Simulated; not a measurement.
**Which way do the moments of NaFeO2 point?**

Wanted: the anisotropy energy of NaFeO2 on more than one mesh.

Calculated with an electronic-structure code; PBEsol with U = 4.5 eV on Fe d; plane-wave spin-polarised DFT, collinear, default PAW files, self-consistent single point.

The database entry behind the starting cell differs from later determinations by our own check (an axis about 1.0 % short against later determinations), so it need not match the best structure at ambient conditions.

In doubt: with these light elements the anisotropy can lie near the numerical noise (step 3), which bears on the anisotropy.

## Step 1: The structure

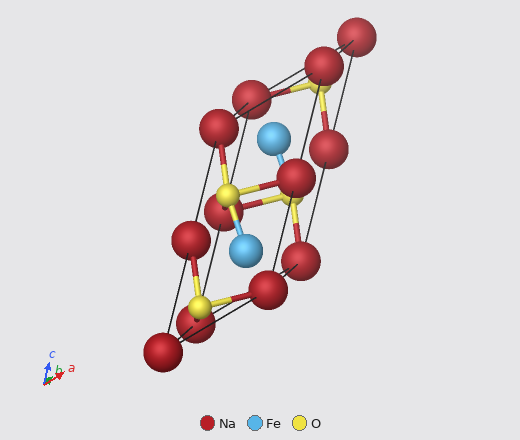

Start, viewed slightly off an axis; sodium red, iron blue, oxygen yellow. Bonds to atoms that aren't drawn are left out. Some periodic images of atoms are drawn too.

## Step 2: The magnetic state

The anisotropy is taken about the antiferromagnetic state from the start «antiferro q=(0,0,1/2) +−», the lowest with moments of 4 typed orders that finished; other orders were not tried. Wavevectors q are in fractions of the reciprocal vectors of the smallest cell of the crystal, not of the conventional one.

Input file input.yaml:

```yaml
crystal:
  lattice:
    - [1.5093688722, 0.8714345246, 5.311356463]
    - [-1.5093688722, 0.8714345246, 5.311356463]
    - [0.0, -3.4857380986, 10.622712926]
  atoms:
    - { symbol: Na, position: [0.0, 0.0, 0.0] }
    - { symbol: Na, position: [0.0, 0.0, 0.5] }
    - { symbol: Fe, position: [0.5, 0.5, 0.25], spin: 4.0 }
    - { symbol: Fe, position: [0.5, 0.5, 0.75], spin: -4.0 }
    - { symbol: O, position: [0.778, 0.778, 0.389] }
    - { symbol: O, position: [0.778, 0.778, 0.889] }
    - { symbol: O, position: [0.222, 0.222, 0.111] }
    - { symbol: O, position: [0.222, 0.222, 0.611] }
magnetization:
  spin_polarized: true
kpoints:
  mp_grid: { grid: [10, 10, 5] }
hamiltonian:
  xc: pbesol
  hubbard: { sites: [{ species: Fe, l: d, u_eff: 4.5 }] }
scf:
  occupations: { method: fermi_dirac, width: 0.05 }
  lower_state_search: "off"
checkpoint:
  write: ground.run
  compress: false
  write_wavefunctions: false
  write_every: 100000
```

Launch:

```sh
$ dft run input.yaml --threads 4 --pin off --max-ram 8192MiB --backend cpu --events-out ev --progress --plain --runs-dir out
```

Numbers of over 12 decimals in the logs are rounded to 6 here.

The log of the run:

```text
basis.fft_grid_basis auto: the FFT boxes are laid along the combinations [[1, -1, 0], [0, 1, 0], [-1, -1, 1]] of the cell's own vectors, 3.019, 5.590 and 5.229 Å long. The dense box has 24×40×36 points. Along the cell's own vectors, as sized, it would have 40×40×75, 3.47 times as many. Of the 4 symmetry operations that the crystal satisfies within crystal.symmetry.tolerance (time reversal apart; of a slab, those that [...]
Na: projections on atomic orbitals take those of the free atom [He] 2s2 2p6 3s1, of charge +0.00 (hamiltonian.pseudopotentials.projection_atoms); the dataset's partial waves leave at most 1.8e-8 of an orbital's norm unspanned inside its sphere
Fe: projections on atomic orbitals take those of the free atom [Ne] 3s2 3p6 3d6 4s2, of charge +0.00 (hamiltonian.pseudopotentials.projection_atoms); the dataset's partial waves leave at most 1.1e-6 of an orbital's norm unspanned inside its sphere
O: projections on atomic orbitals take those of the free atom [He] 2s2 2p4, of charge +0.00 (hamiltonian.pseudopotentials.projection_atoms); the dataset's partial waves leave at most 1.9e-8 of an orbital's norm unspanned inside its sphere
Engine: dft, aarch64-unknown-linux-gnu
Pseudopotentials: kind: paw
Pseudopotential: Na, paw, valence charge 9, recommended cutoff 420 eV (normal), Na.paw
Pseudopotential: Fe, paw, valence charge 16, recommended cutoff 420 eV (normal), Fe.paw
Pseudopotential: O, paw, valence charge 6, recommended cutoff 420 eV (normal), O.paw
Functional definition: PBEsol
  exchange = pbesol_x
  correlation = pbesol_c
Crystal: 8 atoms, lattice volume = 83.833 Å³
Basis set: ecut = 420 eV, 1629 PW (Γ), FFT grids on a1−a2, a2, −a1−a2+a3
Bands: 50, of which v1, the nominal top of the filled ones, is band 37 counted from 1 (36 counted from 0)
Symmetry: 4 space group operations
Space group: C2/m (ITA 12), of the structure as read, at distance tolerance 4.4e-5 Å
Magnetic group: BNS 12.63 (UNI 70), of the structure as read, at distance tolerance 4.4e-5 Å
k-points: 141 of 500
Non-local potential: Na, projectors of the file, l = 0: 3, l = 1: 2, l = 2: 1
Non-local potential: Fe, projectors of the file, l = 0: 3, l = 1: 2, l = 2: 3, l = 3: 1
Non-local potential: O, projectors of the file, l = 0: 2, l = 1: 2, l = 2: 1
PAW form: soft (Blöchl's): semilocal exchange-correlation on the pseudo side does not see the compensation charge
PAW frozen core: Na, regenerated for the run's functional, and the local potential with it (the file was generated under x = pbe(κ = 0.804, μ = 0.219515), c = pbe(β = 0.066725))
PAW frozen core: Fe, regenerated for the run's functional, and the local potential with it (the file was generated under x = pbe(κ = 0.804, μ = 0.219515), c = pbe(β = 0.066725))
PAW frozen core: O, regenerated for the run's functional, and the local potential with it (the file was generated under x = pbe(κ = 0.804, μ = 0.219515), c = pbe(β = 0.066725))
PAW one-centre angular grid: Na, 110 points (default); XC on 64 Gauss nodes
PAW one-centre angular grid: Fe, 590 points (default); XC on 64 Gauss nodes
PAW one-centre angular grid: O, 110 points (default); XC on 64 Gauss nodes
Initial density: superposition of atomic densities (chi_scale 0.1, normalization cell, long waves kept (reshape's long-wave potential 0.18 eV rms))
Starting moments: Σ|m| = 8 μB on 2 of 8 sites
Starting magnetic order: antiferromagnet; a translation exchanges its spin sublattices: spin-degenerate at every k-point
Initial wavefunctions: pseudopotential atomic-orbital guess
Functional: x = pbesol(κ = 0.804, μ = 0.123457), c = pbesol(β = 0.046)
SCF iter   1: F=—  HF=-14089.993891 eV  |F-HF|=—  |Δ(HF+E_count)|=         —  Δρ=5.82e-2 (↑5.82e-2 ↓5.82e-2)  dr2=5.16e0  dr2_m=1.09e0  M=0.000 μB ∫|m|=8.298 μB  β_m=0.30  ethr=3.10e-3  ⟨swp⟩=5.9  Hψ=24433  notcnv=0  defer=80
preconditioner: auto → Resta (q_TF=auto, 2.672 Å⁻¹)  ε∞=4.0  [insulator: Δε(μ)=0.384 eV  Ē_g=17.308 eV  σ=0.050 eV  W_gap=0.95  n_scr=28 (ndim 8)  ℏωp=29.8 eV  f_vac=0.000  D(μ)=0.09/eV (n_scr^D=0)  ε∞_Penn≈4.0]
spin=Collinear: Resta preconditioning applied to the charge; magnetization (m = ρ↑ − ρ↓) channel mixes plain (no charge-response kernel on spin).
SCF iter   2: F=—  HF=-14089.157040 eV  |F-HF|=—  |Δ(HF+E_count)|=   8.37e-1  Δρ=4.44e-2 (↑4.44e-2 ↓4.44e-2)  dr2=2.00e0  dr2_m=1.13e0  M=0.000 μB ∫|m|=8.792 μB  β_m=0.30  ethr=3.10e-3  ⟨swp⟩=3.0  Hψ=14100  notcnv=0  defer=603
Mixer restart at iter 2: flushing history
spin-set hold released at iteration 2 (the charge has settled, or the pull on large starting moments outlasts its swing): the magnetisation degrees of freedom join the quasi-Newton model from the next iteration; the mixer history was flushed
SCF iter   3: F=—  HF=-14089.047152 eV  |F-HF|=—  |Δ(HF+E_count)|=   1.10e-1  Δρ=3.16e-2 (↑3.16e-2 ↓3.16e-2)  dr2=1.04e0  dr2_m=5.77e-1  M=0.000 μB ∫|m|=8.803 μB  β_m=0.65  ethr=2.70e-3  ⟨swp⟩=2.0  Hψ=8095  notcnv=0  defer=603
SCF iter   4: F=—  HF=-14088.979344 eV  |F-HF|=—  |Δ(HF+E_count)|=   6.78e-2  Δρ=4.66e-3 (↑4.66e-3 ↓4.66e-3)  dr2=6.29e-2  dr2_m=2.07e-3  M=0.000 μB ∫|m|=8.901 μB  β_m=0.65  ethr=1.40e-3  ⟨swp⟩=2.7  Hψ=12268  notcnv=0  defer=582
SCF iter   5: F=—  HF=-14088.975129 eV  |F-HF|=—  |Δ(HF+E_count)|=   4.22e-3  Δρ=3.91e-3 (↑3.91e-3 ↓3.91e-3)  dr2=2.80e-2  dr2_m=3.34e-3  M=0.000 μB ∫|m|=8.847 μB  β_m=0.60  ethr=8.51e-5  ⟨swp⟩=2.1  Hψ=13366  notcnv=0  defer=803
SCF iter   6: F=—  HF=-14088.972834 eV  |F-HF|=—  |Δ(HF+E_count)|=   2.29e-3  Δρ=1.59e-3 (↑1.59e-3 ↓1.59e-3)  dr2=4.53e-3  dr2_m=5.64e-4  M=0.000 μB ∫|m|=8.866 μB  β_m=0.78  ethr=3.78e-5  ⟨swp⟩=2.3  Hψ=9491  notcnv=0  defer=811
SCF iter   7: F=—  HF=-14088.973228 eV  |F-HF|=—  |Δ(HF+E_count)|=   3.93e-4  Δρ=5.85e-4 (↑5.85e-4 ↓5.85e-4)  dr2=6.36e-4  dr2_m=6.72e-5  M=0.000 μB ∫|m|=8.871 μB  β_m=0.75  ethr=6.12e-6  ⟨swp⟩=2.0  Hψ=10030  notcnv=0  defer=811
SCF iter   8: F=—  HF=-14088.973219 eV  |F-HF|=—  |Δ(HF+E_count)|=   8.66e-6  Δρ=9.35e-5 (↑9.35e-5 ↓9.35e-5)  dr2=1.77e-5  dr2_m=1.98e-6  M=0.000 μB ∫|m|=8.875 μB  β_m=0.79  ethr=8.59e-7  ⟨swp⟩=2.0  Hψ=9063  notcnv=0  defer=811
SCF iter   9: F=—  HF=-14088.973234 eV  |F-HF|=—  |Δ(HF+E_count)|=   1.54e-5  Δρ=5.28e-5 (↑5.28e-5 ↓5.28e-5)  dr2=5.68e-6  dr2_m=4.42e-7  M=0.000 μB ∫|m|=8.876 μB  β_m=0.89  ethr=2.40e-8  ⟨swp⟩=2.0  Hψ=10004  notcnv=0  defer=811
SCF iter  10: F=—  HF=-14088.973235 eV  |F-HF|=—  |Δ(HF+E_count)|=   1.18e-6  Δρ=6.30e-6 (↑6.30e-6 ↓6.30e-6)  dr2=1.86e-7  dr2_m=1.12e-9  M=0.000 μB ∫|m|=8.875 μB  β_m=0.95  ethr=7.67e-9  ⟨swp⟩=2.0  Hψ=8634  notcnv=0  defer=811
SCF iter  11: F=-14088.973235 eV  HF=-14088.973235 eV  |F-HF|=3.96e-8  |Δ(HF+E_count)|=   5.91e-8  Δρ=4.86e-6 (↑4.86e-6 ↓4.86e-6)  dr2=6.58e-8  dr2_m=1.95e-9  M=0.000 μB ∫|m|=8.875 μB  ethr=1.35e-10  ⟨swp⟩=2.0  Hψ=12831  notcnv=0
SCF 1 converged in 11 iterations: F = -14088.973235 eV  dr2 = 6.58e-8
[...]
SCF converged after 11 iterations
Magnetization: 0.0000 μB (37.0000 up, 37.0000 down)
Absolute magnetization: 8.8827 μB (∫|ρ↑−ρ↓|, with the PAW one-centre terms)
Spin contamination: 4.8306 ħ² per cell (⟨S²⟩ above its minimum at these occupations)
Per-site moments (μB) at R_I (Å): [(1.327773236729862e-16, 1.025844), (-1.3800197342299703e-16, 1.025844), (3.826254, 0.805692), (-3.826254, 0.805692), (0.083465, 0.805692), (-0.083465, 0.805692), (0.083465, 0.805692), (-0.083465, 0.805692)]
Free energy (F): -14088.973235 eV
Harris-Foulkes:  -14088.973235 eV  (|F-HF|=3.96e-8)
Internal energy: -14088.973235 eV  (E = F + TS)
E sigma→0 (E₀):  -14088.973235 eV
Entropy (-TS):   -0.000000 eV (-0.000 meV/atom)
Fermi energy:    10.672139 eV
--- Per-component energies (eV) ---
  E_band       = -1057.187418
  E_kinetic    = 1624.254708
  E_local      = -9539.863401  (includes V_loc(G=0)·N_el)
  E_nonlocal   = 879.753730
  E_hartree    = 3791.102994
  E_xc         = -601.059044
  E_vxc        = -774.425833  (∫ρ·V_xc dr)
  E_hubbard    = 3.222606  (on-site DFT+U / exact-exchange correction)
  E_vhub       = -19.875839  (the Hubbard potential's part of the band-sum identity)
  E_paw        = -3785.604327  (= ΣΔE_a)
  E_vpaw       = -809.227777  (= ΣTr[D̂ρ^β])
  E_aug_tail   = 0.011924  (compensation charges beyond the density's cutoff)
  E_ewald      = -6461.401368
  E_core_change = 0.608943  (= ΣΔE_core)
  E_smearing   = -0.000000  (= −TS)
  E_closure    = 0.000000  (closes the sum)
  Σ components = -14088.973235   (vs F -14088.973235, Δ=0.00e0)
Occupation matrices written to <dir>
```

It took 8.4 s on 4 threads of Arm Neoverse V2, shared host; peak memory 1.1 GiB; 31 s of CPU time.

In the SCF lines HF is the Harris–Foulkes energy and dr2 the Hartree energy of the density residual, in eV; the loop may stop once dr2 is under the threshold and the program's other checks hold. Hψ counts applications of the Hamiltonian.

Site moment by atom:

```
atom  site moment (μB)
 Na1              0.00
 Na2              0.00
 Fe3              3.83
 Fe4             -3.83
  O5              0.08
  O6             -0.08
  O7              0.08
  O8             -0.08
```

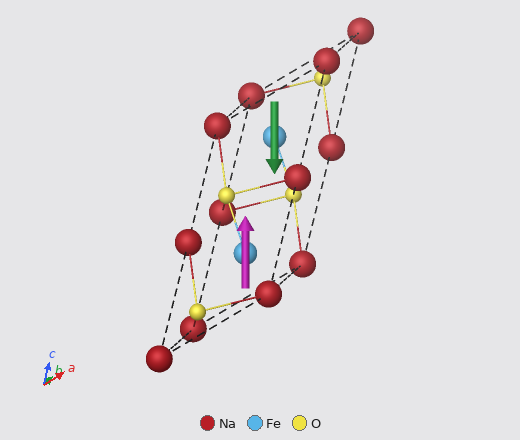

Site moment as arrows, the longest 3.83 μB. Up and down stand for the sign. Arrows give size and sign along the axis of quantisation, drawn up and down the page. The two directions have two colours. Bonds to atoms that aren't drawn are left out. Some periodic images of atoms are drawn too.

## Step 3: Anisotropy on a 8×8×4 mesh

Without spin–orbit coupling the computed energy does not depend on the moments' direction. This run adds it in second variation and turns the moments along several directions.

input.yaml, the sections that differ from step 2:

```yaml
crystal:
  lattice:
    - [1.5093688722, 0.8714345246, 5.311356463]
    - [-1.5093688722, 0.8714345246, 5.311356463]
    - [0.0, -3.4857380986, 10.622712926]
  atoms:
    - { symbol: Na, position: [0.0, 0.0, 0.0] }
    - { symbol: Na, position: [0.0, 0.0, 0.5] }
    - { symbol: Fe, position: [0.5, 0.5, 0.25], spin: 3.8 }
    - { symbol: Fe, position: [0.5, 0.5, 0.75], spin: -3.8 }
    - { symbol: O, position: [0.778, 0.778, 0.389] }
    - { symbol: O, position: [0.778, 0.778, 0.889] }
    - { symbol: O, position: [0.222, 0.222, 0.111] }
    - { symbol: O, position: [0.222, 0.222, 0.611] }
output:
  eigenstates:
    nscf_kmesh: { grid: [8, 8, 4] }
    top_band: c74
    magnetocrystalline_anisotropy: {}
checkpoint:
  read: ground.run
# magnetization, kpoints, hamiltonian, scf: as in step 2
```

The log of the run:

```text
Warning: checkpoint.read: spin seed differs: saved …, current …; the loaded state replaces the seed-built initial guess (but the starting_ns of a DFT+U solve that opens without the state's occupation matrices), so the run may converge into the producing seed's basin, or, where the symmetry group that follows from this deck's starting moments and starting_ns does not hold the saved magnetisation, lose that magnetisation at its first build. Where atoms have moved since the state was saved, this difference can also decide whether moments are moved with them. A self-consistent run of this deck without the state starts from its starting moments and, under a DFT+U term, its starting_ns
[...]
Crystal: 8 atoms, lattice volume = 83.833 Å³
Basis set: ecut = 420 eV, 1629 PW (Γ), FFT grids on a1−a2, a2, −a1−a2+a3
Bands: 49, of which v1, the nominal top of the filled ones, is band 37 counted from 1 (36 counted from 0)
Symmetry: 4 space group operations
[...]
k-points: 141 of 500
[...]
Stability of the state it starts from, as read at its close in the collinear treatment: not read negative (Ritz values of 1 − χ₀K, real part plus size of imaginary part, from 0.89 to 0.93, by its mixing steps under the symmetry group of the SCF that read it); its run was given moments
Starting moments: Σ|m| = 7.6 μB on 2 of 8 sites; this step starts from the density that it was given
[...]
the translation (0, 0, 0.5) carries every atom to within crystal.symmetry.tolerance of an atom of its element with the starting moment reversed, but both spin channels are solved: the run starts from a saved state that isn't shown to keep it, or this solve from the single point that its walk made first
iter 1 solved again at ethr=6.74e-8 eV; its pass at ethr=3.10e-3 eV (dr2=4.98e-5 eV) is discarded
[...]
SCF iter   2: F=-14088.973235 eV  HF=-14088.973235 eV  |F-HF|=4.77e-10  |Δ(HF+E_count)|=   4.30e-8  Δρ=1.70e-6 (↑1.70e-6 ↓1.70e-6)  dr2=1.49e-8  dr2_m=1.05e-10  M=0.000 μB ∫|m|=8.875 μB  ethr=9.24e-11  ⟨swp⟩=6.0  Hψ=43760  notcnv=0
SCF 1 converged in 2 iterations: F = -14088.973235 eV  dr2 = 1.49e-8
[...]
NSCF: frozen V_eff on 78 k-points
Magnetocrystalline anisotropy: 0 of 78 k-points coupled
Magnetocrystalline anisotropy: 64 of 78 k-points coupled
Magnetocrystalline anisotropy: 78 of 78 k-points coupled
SCF converged after 2 iterations
Magnetization: 0.0000 μB (37.0000 up, 37.0000 down)
Absolute magnetization: 8.8828 μB (∫|ρ↑−ρ↓|, with the PAW one-centre terms)
[...]
Per-site moments (μB) at R_I (Å): [(6.567573676575593e-10, 1.025844), (6.567574120839539e-10, 1.025844), (3.826267, 0.805692), (-3.826267, 0.805692), (0.083464, 0.805692), (-0.083464, 0.805692), (0.083464, 0.805692), (-0.083464, 0.805692)]
Free energy (F): -14088.973235 eV
[...]
Internal energy: -14088.973235 eV  (E = F + TS)
E sigma→0 (E₀):  -14088.973235 eV
Entropy (-TS):   -0.000000 eV (-0.000 meV/atom)
Fermi energy:    10.672206 eV
[...]
--- Band table (eV; the first three rows and the last of 282) ---
  k-point 0 ↑: bands = [... 33 lower, 8.0615, 8.0707, 9.3568, 9.5099, 11.6443, 11.9515, 12.1125, 12.5091, ... 8 higher]
  k-point 1 ↑: bands = [... 33 lower, 7.9195, 8.0066, 9.1800, 9.6619, 11.6517, 12.0245, 12.0519, 12.8817, ... 8 higher]
  k-point 2 ↑: bands = [... 33 lower, 7.9650, 8.3655, 8.6583, 9.8885, 11.6111, 11.9416, 12.1308, 12.8181, ... 8 higher]
  k-point 140 ↓: bands = [... 33 lower, 7.7701, 8.0517, 8.8533, 9.9019, 11.5487, 11.9396, 12.0827, 12.7151, ... 8 higher]
Occupation matrices written to <dir>
```

Wall time 59 s (4 threads); peak memory 1.3 GiB.

This step gave:

* free energy: -14088.9732 eV
* gap by band count: 1.579 eV
* symmetry operations: 4
* final state: antiferromagnetic
* electrons in the Hubbard shells: 5.849, 5.849 electrons
* kernel scale: 1.023
* Goldstone residual: 0.008509

(Continued in part 2 of 2.)

[Logs and program files are shortened in this print: banners, set-up blocks, solver, clock and traceback lines can be left out without a mark of their own.]

[Logs are printed without paths, hosts, clocks, repeated set-up lines and the standing remarks that a program may print on its own settings, such as how far it seeks lower states.]

[Hosts, paths, dates, database ids (printed as entryN), source tags and the programs' standing remarks are cut or masked in the printed files.]

[Where a cell is said to come from a database of computed structures, the database is the Materials Project.]
